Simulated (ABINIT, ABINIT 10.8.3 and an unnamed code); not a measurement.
**Excitons of AlHO2 (Pmn2_1): kernels and approximations**

Aim: follow the lowest exciton of AlHO2 (Pmn2_1) as the mesh is refined.

Calculated with ABINIT 10.8.3 and the unnamed code; LDA and many-body steps on it, plane waves.

## 1. The structure

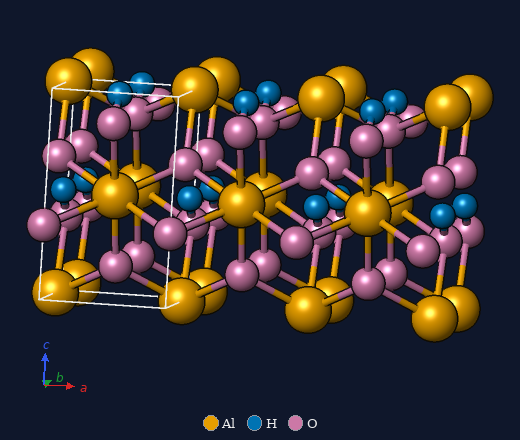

The starting structure, seen slightly off an axis (aluminium orange, hydrogen blue, oxygen pink). 3×2×1 cells are drawn. Some periodic images of atoms are drawn too.

Structure file:

```cif
data_structure
_symmetry_space_group_name_H-M 'P 1'
_symmetry_Int_Tables_number 1
_cell_length_a 2.8320
_cell_length_b 4.2242
_cell_length_c 4.7125
_cell_angle_alpha 90.000
_cell_angle_beta 90.000
_cell_angle_gamma 90.000
_cell_volume 56.38
loop_
_atom_site_label
_atom_site_type_symbol
_atom_site_fract_x
_atom_site_fract_y
_atom_site_fract_z
_atom_site_occupancy
Al1 Al 0.00000 0.72510 0.00000 1
Al2 Al 0.50000 0.27490 0.50000 1
H3 H 0.00000 0.80020 0.48340 1
H4 H 0.50000 0.19980 0.98340 1
O5 O 0.00000 0.50130 0.65600 1
O6 O 0.50000 0.49870 0.15600 1
O7 O 0.00000 0.00080 0.35300 1
O8 O 0.50000 0.99920 0.85300 1
```

The cell and positions come from the Crystallography Open Database and are kept as given unless a step says otherwise.

## 2. Empty states on the mesh, 4×2×2 mesh, 47 bands

This step: ABINIT 10.8.3; DFT, LDA, plane waves, norm-conserving pseudopotentials.

The sums over transitions need many empty states on a uniform mesh; this step solves for them.

run.abi

```
acell 3*1.0 Angstrom
rprim 
  2.832030000000 0.000000000000 0.000000000000
  0.000000000000 4.224170000000 0.000000000000
  0.000000000000 0.000000000000 4.712470000000
ntypat 3
znucl 13 1 8
natom 8
typat 1 1 2 2 3 3 3 3
xred 
  0.000000000000 0.725100000000 -0.000000000000
  0.500000000000 0.274900000000 0.500000000000
  0.000000000000 0.800200000000 0.483400000000
  0.500000000000 0.199800000000 0.983400000000
  0.000000000000 0.501300000000 0.656000000000
  0.500000000000 0.498700000000 0.156000000000
  0.000000000000 0.000800000000 0.353000000000
  0.500000000000 0.999200000000 0.853000000000
pp_dirpath "pseudos"
pseudos "Al.upf, H.upf, O.upf"
ecut 36
ngkpt 4 2 2
nshiftk 1
shiftk 0 0 0
kptopt 1
chksymbreak 0
iscf -2
irdden 1
istwfk *1
nband 47
nbdbuf 4
tolwfr 1e-09
nstep 60
prtvol 0
indata_prefix "in"
outdata_prefix "out"
tmpdata_prefix "tmp"
```

Command:

```
$ OMP_NUM_THREADS=1 mpirun -n 4 abinit run.abi > log
```

Numbers of over 12 decimals in the logs are rounded to 6 here.

What it wrote:

```text
.Version 10.8.3 of ABINIT. v10.8.2 released Aug 2026.

 Symmetries : space group Pm n 2_1 (# 31); Bravais oP (primitive ortho.)
[... echo of the input left out ...]
== DATASET  1 ==================================================================
-   mpi_nproc: 4, omp_nthreads: 1 (-1 if OMP is not activated)

--- !DatasetInfo
iteration_state: {dtset: 1, }
dimensions: {natom: 8, nkpt: 12, mband: 47, nsppol: 1, nspinor: 1, nspden: 1, mpw: 3944, }
cutoff_energies: {ecut:  36.0, pawecutdg:  -1.0, }
[...]
0.71394    0.74503    0.75130    0.80647    0.82992    0.85848    0.87668    0.87909
   0.88007    0.92782    1.01715    1.03747    1.04562    1.06650    1.07348    1.13094
   1.13187    1.15272    1.22743    1.22900    1.27722    1.30605    1.40209
 prteigrs : prtvol=0 or 1, do not print more k-points.

== END DATASET(S) ==============================================================
================================================================================

 -outvars: echo values of variables after computation  --------
            nband          47
             nkpt          12
          spgroup          31
 [... the other variables as echoed above ...]

 Calculation completed.
```

Wall time 21 s (4 MPI ranks of Intel Xeon Platinum 8259CL at 2.50GHz (Skylake/Cascade Lake), shared host); peak memory 0.32 GiB.

Numbers from this step:

| Item | Value |
| --- | --- |
| gap | 6.012 eV |
| k of the valence top | 0, 0, 0 |
| k of the conduction bottom | 0, 0, 0 |
| least direct gap | 6.012 eV |
| k points computed | 12 |
| lowest point of the top converged band, above the valence top | 28.56 eV |

On this mesh the gap is 6.012 eV.

The density comes from a self-consistent run that is not shown.

## 3. Screening, 4×2×2 mesh, 43 bands, screening to 98 eV

The RPA dielectric matrix is built and inverted for each q.

This step: RPA screening on LDA, plane waves, norm-conserving pseudopotentials.

run.abi: that of step 2 with these lines changed.

```diff
@@ -26,10 +26,11 @@
 chksymbreak 0
-iscf -2
-irdden 1
 istwfk *1
-nband 47
-nbdbuf 4
-tolwfr 1e-09
-nstep 60
-prtvol 0
+occopt 1
+irdwfk 1
+optdriver 3
+nband 43
+ecuteps 3.6
+inclvkb 2
+awtr 1
+symchi 1
 indata_prefix "in"
```

What it wrote:

```text
.Version 10.8.3 of ABINIT. v10.8.2 released Aug 2026.

 Symmetries : space group Pm n 2_1 (# 31); Bravais oP (primitive ortho.)
[... echo of the input left out ...]
== DATASET  1 ==================================================================
-   mpi_nproc: 4, omp_nthreads: 1 (-1 if OMP is not activated)

--- !DatasetInfo
iteration_state: {dtset: 1, }
dimensions: {natom: 8, nkpt: 12, mband: 43, nsppol: 1, nspinor: 1, nspden: 1, mpw: 3944, }
cutoff_energies: {ecut:  36.0, pawecutdg:  -1.0, }
[...]
--------------------------------------------------------------------------------
[... chi0 elements left out ...]
 For q-point:  0.000010 0.000020 0.000030
  dielectric constant =   3.1429
  dielectric constant without local fields =   3.2734

  Average fulfillment of the sum rule on Im[epsilon] for q-point    1 :     31.85  [%]
[... wings left out ...]
  q-point number  2        q = ( 0.250000, 0.000000, 0.000000) [r.l.u.]
--------------------------------------------------------------------------------
[... chi0 elements left out ...]
  Average fulfillment of the sum rule on Im[epsilon] for q-point    2 :     44.16  [%]

 [... 10 further q-points ...]
```

Elapsed: 16 s, on 4 MPI ranks; peak memory 0.79 GiB; 65 s of CPU time.

This step gave:

```
ε∞ with local fields, on this mesh, along the program's q direction : 3.143
the same without local fields                                       : 3.273
plasma frequency                                                    : 27.98 eV
plane waves in the screening matrix                                 : 125
```

Local fields lower ε∞ by 4 %. On a Γ-centred mesh this coarse the value itself is usually too large, while a short band sum pulls it down.

## 4. Self-energy, 4×2×2 mesh, 43 bands, screening to 98 eV

The self-energy is evaluated for the states that the input lists, and the levels follow from it, in one-shot runs by the linearised quasiparticle equation.

This step: G0W0 on LDA, plane waves, norm-conserving pseudopotentials.

run.abi: that of step 3 with these lines changed.

```diff
@@ -29,8 +29,15 @@
 irdwfk 1
-optdriver 3
+optdriver 4
 nband 43
+gwcalctyp 0
+ecutsigx 36
+symsigma 1
+nkptgw 1
+kptgw 
+  0.0000000000 0.0000000000 0.0000000000
+bdgw 
+  15 18
 ecuteps 3.6
-inclvkb 2
-awtr 1
-symchi 1
+irdscr 1
+ppmodel 1
 indata_prefix "in"
```

What it wrote:

```text
.Version 10.8.3 of ABINIT. v10.8.2 released Aug 2026.

 Symmetries : space group Pm n 2_1 (# 31); Bravais oP (primitive ortho.)
[... echo of the input left out ...]
== DATASET  1 ==================================================================
-   mpi_nproc: 4, omp_nthreads: 1 (-1 if OMP is not activated)

--- !DatasetInfo
iteration_state: {dtset: 1, }
dimensions: {natom: 8, nkpt: 12, mband: 43, nsppol: 1, nspinor: 1, nspden: 1, mpw: 3944, }
cutoff_energies: {ecut:  36.0, pawecutdg:  -1.0, }
[...]
16   4.487 -20.268 -25.746   4.688   0.819  -0.222 -20.914  -0.647   3.841
       17  10.499 -14.157  -8.890  -3.033   0.858  -0.166 -12.241   1.916  12.415
       18  13.455 -10.364  -4.654  -3.209   0.873  -0.145  -8.180   2.185  15.639

== END DATASET(S) ==============================================================
================================================================================

 -outvars: echo values of variables after computation  --------
           etotal      0.0000000000E+00
            nband          43
             nkpt          12
          spgroup          31
 [... the other variables as echoed above ...]

 Calculation completed.
```

It took 4.2 s on 4 MPI ranks; peak memory 0.62 GiB; 16 s of CPU time.

This step gave:

* G0W0 gap on the points computed: 8.574 eV
* starting gap on the mesh: 6.012 eV
* k of the valence top: 0, 0, 0
* k of the conduction bottom: 0, 0, 0
* least direct G0W0 gap on the computed points: 8.574 eV

The gap on the mesh goes from 6.01 eV to 8.57 eV, a correction of +2.56 eV.

The gap opens by 2.562 eV; the next steps shift the empty bands rigidly by 2.562 eV.

## 5. Excitons

Light makes an electron and a hole together. The Bethe-Salpeter equation adds their screened attraction and their exchange, in a window of bands around the gap.

This step: Bethe-Salpeter equation on LDA with a scissors shift, plane waves, norm-conserving pseudopotentials.

run.abi: that of step 4 with these lines changed.

```diff
@@ -29,15 +29,17 @@
 irdwfk 1
-optdriver 4
-nband 43
-gwcalctyp 0
-ecutsigx 36
-symsigma 1
-nkptgw 1
-kptgw 
-  0.0000000000 0.0000000000 0.0000000000
-bdgw 
-  15 18
+optdriver 99
+bs_calctype 1
+mbpt_sciss 2.562 eV
+bs_loband 7
+nband 22
+bs_exchange_term 1
+bs_coulomb_term 11
+bs_coupling 0
+bs_algorithm 1
+bs_freq_mesh 0 15 0.1 eV
+zcut 0.15 eV
 ecuteps 3.6
+ecutwfn 18
+inclvkb 2
 irdscr 1
-ppmodel 1
 indata_prefix "in"
```

What it wrote:

```text
.Version 10.8.3 of ABINIT. v10.8.2 released Aug 2026.

 Symmetries : space group Pm n 2_1 (# 31); Bravais oP (primitive ortho.)
[... echo of the input left out ...]
== DATASET  1 ==================================================================
-   mpi_nproc: 4, omp_nthreads: 1 (-1 if OMP is not activated)

--- !DatasetInfo
iteration_state: {dtset: 1, }
dimensions: {natom: 8, nkpt: 12, mband: 22, nsppol: 1, nspinor: 1, nspden: 1, mpw: 1414, }
cutoff_energies: {ecut:  18.0, pawecutdg:  -1.0, }
electrons: {nelect:   3.20000000E+01, charge:   0.00000000E+00, occopt:   1.00000000E+00, tsmear:   1.00000000E-02, }

 Exciton: Calculation of dielectric properties by solving the Bethe-Salpeter equation
 in frequency domain and reciprocal space on a transitions basis set.
 Based on a program developed by L. Reining, V. Olevano, F. Sottile,
 S. Albrecht, and G. Onida. Incorporated in ABINIT by M. Giantomassi.

.Using double precision arithmetic ; gwpc =  8

[... cell and pseudopotentials left out ...]
--------------------------------------------------------------------------------

 ==== K-mesh for the wavefunctions ====
 Number of points in the irreducible wedge :    12
[... list of points left out ...]
 Together with  4 symmetry operations and time-reversal symmetry
 yields    16 points in the full Brillouin Zone.

 ==== Q-mesh for the screening function ====
 Number of points in the irreducible wedge :    12
[... list of points left out ...]
 Together with  4 symmetry operations and time-reversal symmetry
 yields    16 points in the full Brillouin Zone.

 vcoul_init : cutoff-mode = AUXILIARY_FUNCTION
 q-points for optical limit:   1
     1)      0.000010    0.000020    0.000030
 setmesh: FFT mesh size selected  =    20x   25x   30
          total number of points  =        15000

 ==== Fundamental parameters for the solution of the Bethe-Salpeter equation: ====
 Algorithm: Direct diagonalization.
 Dimension of the v, W matrices,  npweps  = 125
 Cutoff for the wavefunctions,    npwwfn  = 1401
 Number of k-points in the IBZ,   nkibz   = 12
 Highest empty band included,     nband   = 22
 === Spin UP ===
 Number of resonant transitions          960
 Lowest occupied state                   7
 Highest occupied state                  16
 Lowest unoccupied state                 17
 Highest unoccupied state                22
 Minimum frequency [eV]           Emin    =   0.00
 Maximum frequency [eV]           Emax    =  15.00
 Frequency step [eV]              dE      =   0.10
 Lorentzian broadening [eV]       eta     =   0.15
 RPA L0 with KS energies and KS wavefunctions
 Scissors operator energy [eV] =          2.56
 Local fields effects (v term) included
 Excitonic effects (W term) included
 Full W_GG' included
 W is read from an external SCR file
 Resonant-only calculation (Hermitian case)

 Calculating epsilon_Macro(q-->0,w), along the following directions:
 q = (  0.851759  0.000000  0.000000) [r.l.u.]
 q = (  0.000000  1.270458  0.000000) [r.l.u.]
 q = (  0.000000  0.000000  1.417319) [r.l.u.]
 q = (  0.851759  0.000000  0.000000) [r.l.u.]
 q = (  0.000000  1.270458  0.000000) [r.l.u.]
 q = (  0.000000  0.000000  1.417319) [r.l.u.]
 Number of electrons calculated from density =   31.9617; Expected =   32.0000
 average of density, n =  0.084013
 r_s =    1.4164
 omega_plasma =   27.9594 [eV]

. Writing resonant excitonic Hamiltonian on file out_BSR; file size=   0.01 [Gb].
 Direct diagonalization of the resonant excitonic Hamiltonian, Matrix size= 960
. Using LAPACK sequential version.
 Excitonic eigenvalues in eV up to n=   32
   7.29223   7.49591   7.86916   8.32660   8.42942   9.07901   9.59782   9.66161
   9.77373   9.85391   9.87741   9.90666   9.98536  10.15894  10.22850  10.23094
  10.28907  10.34184  10.36606  10.40103  10.43202  10.47507  10.48680  10.58097
  10.60931  10.64332  10.70191  10.70608  10.74946  10.78949  10.79314  10.79506

 First excitonic eigenvalue=    7.29 [eV]
 Last  excitonic eigenvalue=   20.10 [eV]

 GW  direct gap       8.57  0.00 [eV]
 EXC direct gap       7.29  0.00 [eV]
 EXC binding energy   1.28  0.00 [eV]

 Excitonic eigenvalues up to the GW energy gap [eV]
  1 (  7.29  0.00)
  2 (  7.50  0.00)
  3 (  7.87  0.00)
  4 (  8.33  0.00)
  5 (  8.43  0.00)

 Macroscopic dielectric function:
 omega [eV] <KS_RPA_nlf>  <GW_RPA_nlf>  <BSE>
   0.0000   2.5385   0.0000   2.2467   0.0000   2.5539   0.0000
   0.1000   2.5387   0.0004   2.2468   0.0002   2.5540   0.0004
   0.2000   2.5391   0.0008   2.2470   0.0004   2.5544   0.0008
   0.3000   2.5398   0.0013   2.2473   0.0006   2.5551   0.0013
   0.4000   2.5408   0.0017   2.2478   0.0008   2.5561   0.0017
   0.5000   2.5421   0.0021   2.2485   0.0010   2.5574   0.0021
   0.6000   2.5436   0.0026   2.2492   0.0013   2.5589   0.0026
   0.7000   2.5455   0.0030   2.2501   0.0015   2.5608   0.0030
   0.8000   2.5476   0.0034   2.2512   0.0017   2.5629   0.0034
   0.9000   2.5501   0.0039   2.2524   0.0019   2.5653   0.0039

 Writing KS-RPA macroscopic dielectric function without local fields to file: out_RPA_NLF_MDF
 Writing GW-RPA macroscopic dielectric function without local fields to file: out_GW_NLF_MDF
 Writing EXC Macroscopic dielectric function to file: out_EXC_MDF

== END DATASET(S) ==============================================================
================================================================================

 -outvars: echo values of variables after computation  --------
           etotal      0.0000000000E+00
            nband          22
             nkpt          12
          spgroup          31
 [... the other variables as echoed above ...]

 Calculation completed.
```

Wall time 44 s (4 MPI ranks); peak memory 0.49 GiB.

This step gave:

* direct gap of the transition levels: 8.574 eV
* transitions in the window: 960
* first strong exciton (over a fiftieth of the strongest listed): 7.292 eV
* lowest state: 7.292 eV
* binding of the lowest state below the direct gap: 1.282 eV
* Coulomb term of one mesh cell: 1.347 eV

The binding is 0.95 times the screened Coulomb term of one mesh cell (1.35 eV), so it is not shown settled.

The lowest state lies at 7.292 eV, 1.282 eV under the direct gap.

Lines within 3 meV are set at the lowest of them, and the highest group, which the list may cut short, is left out; lines within 3 meV are set at the lowest of them, and the highest group, which the list may cut short, is left out. Exciton lines, with heights relative to the strongest:

| position (eV) | oscillator strength, relative |
| --- | --- |
| 7.292 | 73 |
| 7.496 | 82 |
| 7.869 | 75 |
| 8.327 | 0.1 |
| 8.429 | 4.2 |
| 9.079 | 6.9 |
| 9.598 | 23 |
| 9.662 | 100 |
| 9.774 | 99 |
| 9.854 | 0.5 |
| 9.877 | 0.0 |
| 9.907 | 0.0 |
| 9.985 | 0.1 |

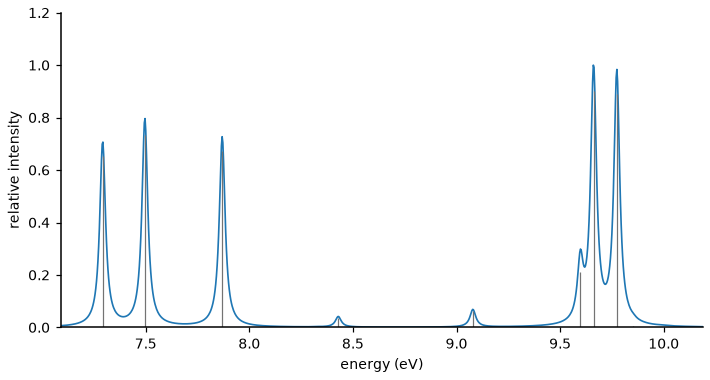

The exciton spectrum, broadened with Lorentzians of width 0.034 eV; bars mark the lines.

The ε₂ has structure finer than the step of the table below, so its rows give means over 1 eV, whole bins alone (the curve runs from 0 to 15 eV). Peaks (eV: height): BSE 7.5: 3.21, 9.7: 5.70, 10.3: 7.10, 11.4: 7.65; no electron-hole interaction 8.8: 1.44, 11.1: 2.11, 13.7: 6.44; Kohn-Sham, no shift 6.2: 1.44, 8.6: 2.03, 11.1: 6.49, 12.8: 5.42, 13.5: 4.08, 14.2: 3.24.

Mean over the three Cartesian directions of q; broadening 0.15 eV; transition window only. Limits: finite bands, cutoff and mesh; coarse k mesh; exciton not shown settled in the k mesh. Table of ε₂ by photon energy; means over each step:

```csv
photon energy (eV),BSE,no electron-hole interaction,"Kohn-Sham, no shift"
1,0.00434,0.00214,0.00438
2,0.00931,0.00443,0.00950
3,0.0158,0.00715,0.0167
4,0.0259,0.0106,0.0300
5,0.0452,0.0157,0.0783
6,0.104,0.0241,0.879
7,1.29,0.0439,0.453
8,1.52,0.246,0.543
9,0.862,1.02,1.62
10,4.72,0.241,2.44
11,4.74,1.10,5.63
12,4.18,1.69,4.64
13,2.76,4.24,4.20
14,2.56,5.26,2.98
```

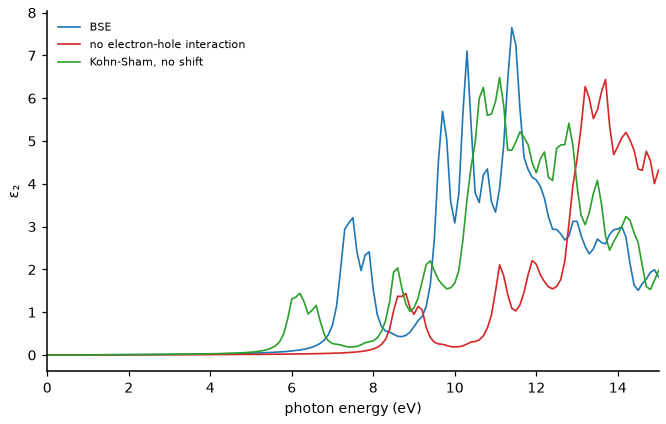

ε₂, plotted against photon energy.

(Part 1 of 3 ends here.)

[Paths, hosts, dates, memory and timing lines, banners, echoed tables and standing remarks are left out of the program output.]

[Logs are printed without paths, hosts, clocks, repeated set-up lines and the standing remarks that a program may print on its own settings, such as how far it seeks lower states.]

[Runs of the session that timed out or met a known fault of the program may be left out.]

[Hosts, paths, dates, database ids (printed as entryN), source tags and the programs' standing remarks are cut or masked in the printed files.]

[G0W0 gaps are taken among the corrected bands and points alone; a level outside them can change the order at an edge.]

[Where the unnamed code stands beside ABINIT at settings called matched, ABINIT's density can come from a denser mesh and the files from another edition; pairs whose starting gaps differed by over 0.03 eV were left out, so agreement reads better than it is.]
